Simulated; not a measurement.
# Charge state 0 of Sc_i (6-fold void) in MgSc2S4 (Fd-3m), part 2 of 2

One charge state (0) of a self-interstitial in MgSc2S4 (Fd-3m), run in a cell of 56 host atoms with 1 Sc put in.

Plane-wave PAW DFT, PBEsol; relaxation and single points of a defect supercell.

So far: Starting point; Geometry, PBEsol.

### Step 2. Geometry, PBEsol (continued)

Level of this step: plane-wave PAW DFT, PBEsol; relaxation of all atoms of a defect supercell.

The steps of the relaxation (22 of 38):

```
step  energy less that of the first step (eV)  largest force component (eV/Å)
   1                                   0.0000                          2.6951
   3                                  -3.1480                          0.7292
   5                                  -3.3624                          0.0544
   6                                  -3.3655                          0.0225
   8                                  -3.3798                          0.1751
  10                                  -3.4409                          0.3138
  12                                  -3.5298                          0.0497
  13                                  -3.5316                          0.0599
  15                                  -3.5362                          0.0156
  17                                  -3.5374                          0.0213
  19                                  -3.5769                          0.1927
  20                                  -3.6463                          0.2684
  22                                  -3.8415                          0.3286
  24                                  -4.1131                          0.4769
  26                                  -4.5888                          0.5536
  27                                  -4.8606                          0.6155
  29                                  -5.4280                          0.3811
  31                                  -5.6636                          0.3542
  33                                  -5.7091                          0.0738
  34                                  -5.7124                          0.0276
  36                                  -5.7124                          0.0277
  38                                  -5.7127                          0.0051
```

Relaxation steps 35, 37 were tried and not accepted.

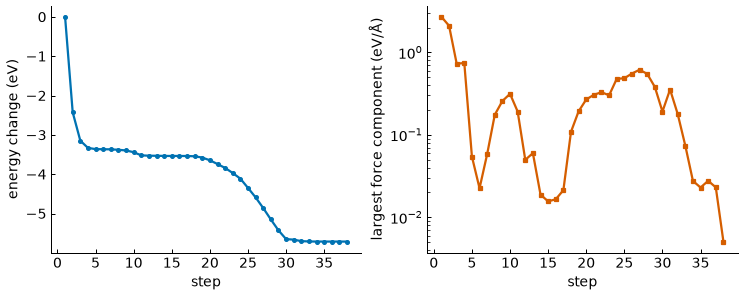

Energy and largest force along the relaxation.

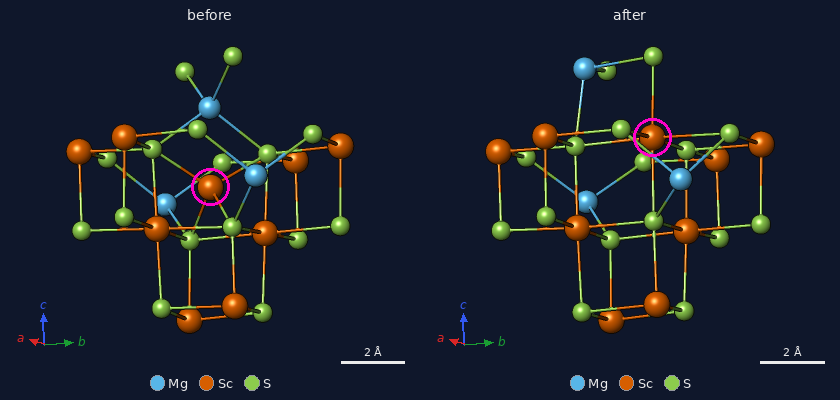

Before and after: the atoms that start within 5 Å of the centre. Sc57, which moves most, is ringed if it is among them.

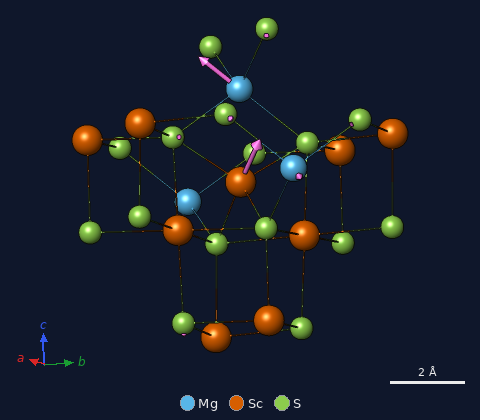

Displacements in the relaxation from the typed sites near the centre, scaled, the mean shift taken out; the longest in the cell stands for 2.07 Å.

The atoms that moved most (Å, from the sites as typed, ahead of the random displacement, the mean shift of all atoms taken out):

```
atom      dx      dy      dz  length
Sc57   1.064   1.191   1.314   2.068
 Mg5   0.918  -1.161   1.113   1.852
 Mg4   0.151   0.206  -0.235   0.347
 S47  -0.233   0.015  -0.067   0.242
 Mg3   0.103  -0.160   0.114   0.222
 S51  -0.211  -0.013  -0.033   0.214
 S52   0.099   0.092  -0.139   0.194
 S33  -0.037  -0.008  -0.179   0.183
```

The largest force component ends at 0.0051 eV/Å, within the tolerance of 0.02 eV/Å. The energy fell by 5.71 eV, counted from the randomly displaced start.

Neighbours of Sc57 at the end:

```
atom  distance (Å)
 S53         2.511
 S25         2.575
 S41         2.580
 S29         2.698
 S34         2.716
 S47         2.758
 Mg4         2.900
 Mg5         3.338
```

### Step 3. Levels and charges at this geometry

Defect states can disperse in a cell of this size, so the energy is taken again at a 2×2×2 shifted mesh, on the relaxed structure. This run also reports how far each state near the gap is spread, and the spin density at the nuclei.

The sampling is now a 2×2×2 shifted mesh.

File q0_M1.point/input.yaml:

```yaml
crystal:
  checkpoint: "../q0_M1.relax.run"
  host: checkpoint
basis:
  ecutwfc: 420
  xc_grid: 2
hamiltonian:
  xc: pbesol
kpoints:
  mp_grid: { grid: [2, 2, 2], shift: [0.5, 0.5, 0.5] }
magnetization:
  spin_polarized: true
  initial_magnetization: 1
  spin_locking: { lock_magnetization: hard }
scf:
  occupations: { method: fermi_dirac, width: 0.01 }
  max_iter: 80
output:
  forces: true
  eigenvalues: true
  charged_corrections:
    epsilon: 6.61
    static_epsilon: 15.67
    defect_position: [0.25, 0.25, 0.007651]
  eigenstates: { localisation: true }
  populations: true
  efg: {}
checkpoint:
  read: "../q0_M1.relax.run"
  write: "../q0_M1.point.run"
  compress: false
  write_wavefunctions: false
  write_every: 100000
```

Started as:

```sh
dft run input.yaml --threads 4 --pin off --max-ram 14131MiB --backend cpu --events-out ev --progress --plain --runs-dir out
```

Numbers of over 12 decimals in the logs are rounded to 6 here.

What it wrote:

```text
[...]
crystal.checkpoint: the structure is that of <dir>, a `relax` run, at its step 38: its result, under pbesol at a charge of 0 e; 57 atoms read, 0 with a starting moment; crystal.structure_sha256 for this input is
[...]
Crystal: 57 atoms, lattice volume = 1184.527 Å³
Basis set: ecut = 420 eV, 23031 PW (Γ), exchange–correlation on 144×144×144 points (8 copies of the dense FFT grid, shifted against one another)
Bands: 287, of which v1, the nominal top of the filled ones, is band 230 counted from 1 (229 counted from 0)
Symmetry: 1 space group operations
[...]
k-points: 4 of 8 (time reversal used)
[...]
Stability of the state it starts from, as read at its close in the collinear treatment: not read negative (Ritz values of 1 − χ₀K, real part plus size of imaginary part, from 1.1 to 1.2, by its mixing steps under no symmetry); [...]
Starting moments: Σ|m| = 1 μB on 57 of 57 sites; this step starts from the density that it was given
[...]
iter 1 solved again at ethr=2.23e-6 eV; its pass at ethr=3.10e-3 eV (dr2=1.02e-2 eV) is discarded
[...]
SCF iter  12: F=-79609.277881 eV  HF=-79609.277881 eV  |F-HF|=1.44e-9  |Δ(HF+E_count)|=   1.28e-9  Δρ=2.31e-7 (↑2.31e-7 ↓1.30e-7)  dr2=2.16e-9  dr2_m=1.89e-10  M=1.000 μB ∫|m|=1.089 μB  ethr=1.12e-12  ⟨swp⟩=2.0  Hψ=4100  notcnv=0
SCF 1 converged in 12 iterations: F = -79609.277881 eV  dr2 = 2.16e-9
[...]
SCF converged after 12 iterations
[...]
Magnetization: 1.0000 μB (230.0000 up, 229.0000 down)
Absolute magnetization: 1.0886 μB (∫|ρ↑−ρ↓|, with the PAW one-centre terms)
[...]
Per-site moments (μB) at R_I (Å): [(0.000692184, 1.005577), (0.000751127, 1.003722), (-0.000115846, 0.953745), [... 54 left out ...]
Free energy (F): -79609.277881 eV
[...]
Internal energy: -79609.274643 eV  (E = F + TS)
E sigma→0 (E₀):  -79609.276262 eV
Entropy (-TS):   -0.003239 eV (-0.057 meV/atom)
Fermi energy:    8.015608 (↑ 8.015946, ↓ 7.997253) eV
[...]
--- Forces (eV/Å), atoms counted from 1 ---
  atom   1  Mg     0.00050821     0.00007995    -0.00101494
  atom   2  Mg     0.00816200     0.00671921     0.00325308
  [... 1 atom left out ...]
  atom   4  Mg    -0.01214032    -0.01057838    -0.00596936
  atom   5  Mg     0.00817619     0.00377610     0.00680300
  [... 11 atoms left out ...]
  atom  17  Sc    -0.02640611     0.00801126    -0.01198692
  [... 3 atoms left out ...]
  atom  21  Sc     0.01557382    -0.02353432    -0.00873370
  [... 3 atoms left out ...]
  atom  25  S      0.00691990    -0.01094392    -0.00615197
  [... 3 atoms left out ...]
  atom  29  S      0.00790249    -0.00430518    -0.02574212
  [... 19 atoms left out ...]
  atom  49  S     -0.02528327    -0.02120392     0.01387019
  [... 3 atoms left out ...]
  atom  53  S     -0.00101906     0.00159889     0.00487739
  [... 3 atoms left out ...]
  atom  57  Sc     0.01520732     0.01944501     0.01714143
  max |Σ_I F_I| component: 1.37e-5 eV/Å
--- PAW observables at the nuclei: V_zz in 10²¹ V/m², potentials from the cell's mean, atoms counted from 1 ---
  atom   1  Mg V_zz =    +0.191482   η = 0.2287   by run symmetry: allowed
            electrostatic potential = -1101.008133 V   contact ρ = 7763.603861 e/Å³   contact ρ_s (e/Å³): all electrons +0.028816, valence +0.028469
  [... 4 lines on atoms farther from the defect left out ...]
  atom   4  Mg V_zz =    -2.510048   η = 0.0352   by run symmetry: allowed
[...]
atom   5  Mg V_zz =    -0.449102   η = 0.8243   by run symmetry: allowed
[...]
atom  17  Sc V_zz =    +2.733305   η = 0.2832   by run symmetry: allowed
[...]
atom  21  Sc V_zz =    -0.463184   η = 0.8721   by run symmetry: allowed
[...]
atom  25  S  V_zz =    -2.142776   η = 0.9006   by run symmetry: allowed
[...]
atom  29  S  V_zz =    +3.178860   η = 0.7383   by run symmetry: allowed
[...]
atom  49  S  V_zz =    +1.714469   η = 0.1608   by run symmetry: allowed
[...]
atom  53  S  V_zz =    +0.744982   η = 0.5758   by run symmetry: allowed
[...]
atom  57  Sc V_zz =    -0.762369   η = 0.6077   by run symmetry: allowed
[...]
--- Band table (eV; the first three rows and the last of 8) ---
[...]
[... further k-points left out ...]
--- Löwdin populations: 57 sites ---
  site symbol       q [e]    m [muB]
     0     Mg      8.5711     0.0015
     1     Mg      8.5700     0.0016
  [... 1 atom left out ...]
     3     Mg      8.5487     0.0000
     4     Mg      8.5488     0.0011
  [... 11 atoms left out ...]
    16     Sc     10.2414     0.0987
  [... 3 atoms left out ...]
    20     Sc     10.2251     0.0500
  [... 3 atoms left out ...]
    24      S      6.6091    -0.0028
  [... 3 atoms left out ...]
    28      S      6.6557    -0.0024
  [... 19 atoms left out ...]
    48      S      6.7005    -0.0015
  [... 3 atoms left out ...]
    52      S      6.4815     0.0003
  [... 3 atoms left out ...]
    56     Sc     10.3957     0.1633
  spilling = 0.005404 (of n_electrons = 459.000000)
```

Run time: 4.7 min. Hardware: 4 threads of Arm Neoverse V1, shared host; peak memory 6.4 GiB; 18 min of CPU time.

Under PBEsol at a 2×2×2 shifted mesh the largest force component on this structure is 0.05 eV/Å.

States next to the filling edge at the first k-point, on the run's own zero (eigenstates.tsv). The participation number counts the atoms that a state is spread over, of 57; bands count from 0.

```
spin  band  energy (eV)  occupation  participation  largest share on  share
down   223        5.652        1.00           34.7               S37   0.05
down   224        5.733        1.00           31.0               S31   0.05
down   225        5.765        1.00           30.6               S31   0.08
down   226        6.005        1.00           35.4               S32   0.05
down   227        6.065        1.00           29.8               S32   0.06
down   228        7.925        1.00           25.2              Sc57   0.12
down   229        8.080        0.00           26.3              Sc57   0.09
down   230        8.085        0.00           25.6              Sc57   0.08
down   231        8.338        0.00           28.7              Sc16   0.08
down   232        8.348        0.00           27.4              Sc16   0.08
down   233        8.359        0.00           30.5              Sc16   0.07
  up   224        5.728        1.00           31.1               S31   0.05
  up   225        5.760        1.00           30.7               S31   0.08
  up   226        6.001        1.00           35.5               S32   0.05
  up   227        6.062        1.00           29.7               S32   0.06
  up   228        7.885        1.00           22.9              Sc57   0.13
  up   229        7.973        0.99           23.0              Sc57   0.10
  up   230        8.051        0.03           23.9              Sc57   0.09
  up   231        8.312        0.00           31.3              Sc16   0.06
  up   232        8.322        0.00           24.2              Sc16   0.09
  up   233        8.333        0.00           29.6              Sc16   0.08
  up   234        8.628        0.00           26.1              Sc24   0.07
```

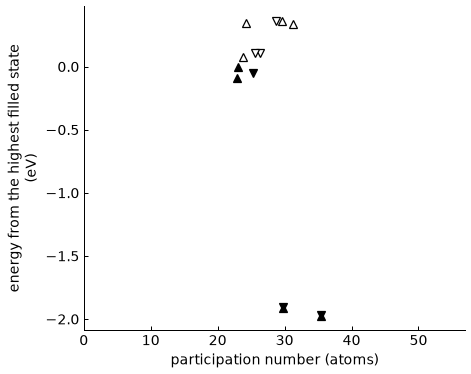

States next to the filling edge at the first k-point: energy against spread. Filled marks are occupied, open marks empty; triangles up and down are the spins.

Löwdin populations of the atoms near the centre, and their excess over far atoms of the same element, which can also hold differences between inequivalent host sites (the log counts sites from 0):

```
atom  distance from the centre (Å)  electrons  excess
Sc57                          2.07     10.396   0.192
 S25                          2.20      6.609  -0.100
 S29                          2.23      6.656  -0.053
 S53                          2.29      6.481  -0.227
Sc17                          2.35     10.241   0.037
 S49                          2.35      6.700  -0.008
Sc21                          2.37     10.225   0.021
 Mg1                          3.72      8.571   0.000
```

The largest moments in the atoms' spheres: Sc57 0.09, Sc13 0.06, Sc17 0.06, Sc18 0.05, Sc14 0.05, Sc15 0.04 μB.

Contact couplings A = (2/3) μ0 ge μB gN μN ρs / (2S h), for each element's most abundant magnetic isotope:

```
atom  isotope  distance from the centre (Å)  contact spin density (e/Å³)  A (MHz)
Sc57     45Sc                          2.07                      -0.0837    -13.5
Sc13     45Sc                          4.47                      -0.0429     -6.9
Sc14     45Sc                          4.35                      -0.0413     -6.7
Sc17     45Sc                          2.35                      -0.0253     -4.1
Sc18     45Sc                          5.68                      -0.0222     -3.6
Sc21     45Sc                          2.37                      -0.0217     -3.5
Sc10     45Sc                          4.34                      -0.0204     -3.3
 S25      33S                          2.20                      -0.0495     -2.5
 S41      33S                          4.30                      -0.0487     -2.5
 S29      33S                          2.23                      -0.0455     -2.3
```

### Step 4. Summary of results

| Property | Result |
| --- | --- |
| charge | 0 |
| total moment | 1.00 μB, locked in the input |
| energy gained in the first finished relaxation of this state as set up | 5.71 eV, from the start as set up |
| largest displacement from the places given at the start | 2.07 Å |
| neighbours of Sc57 | S 2.51, S 2.57, S 2.58, S 2.70, S 2.72, S 2.76 Å |
| states at the filling edge | filled in part |

**Reading.** At charge 0 the cell relaxes by 5.71 eV from its start (a figure that depends in part on that start) in its first finished relaxation; after the last one (PBEsol) atoms stand up to 2.07 Å from the places given at the start. The energy fell by 5.713 eV from the randomly displaced start; against the sites as typed, Sc57 ends farthest off, by 2.07 Å, once the mean shift is taken out. Sc57 ends 2.07 Å from where it was put, so the defect's name tells the start alone. Under PBEsol at a 2×2×2 shifted mesh, some levels at the filling edge are filled in part, under a smearing of 0.01 eV. Under PBEsol the spin or a carrier reads as spread out; as far as it is, those hyperfine couplings shrink as the cell grows and aren't those of a centre alone. What this leaves open: PBEsol makes the gap too small and tends to spread out bound carriers.

[Logs are printed without paths, hosts, clocks, repeated set-up lines and the standing remarks that a program may print on its own settings, such as how far it seeks lower states.]

[Hosts, paths, dates, database ids (printed as entryN), source tags and the programs' standing remarks are cut or masked in the printed files.]

[A defect's name tells the site on which it was built; relaxed atoms can leave that site.]

[For some hosts the program warned that the k-mesh of the response run may be too coarse for force constants and the static dielectric constant; such warnings are not shown here.]
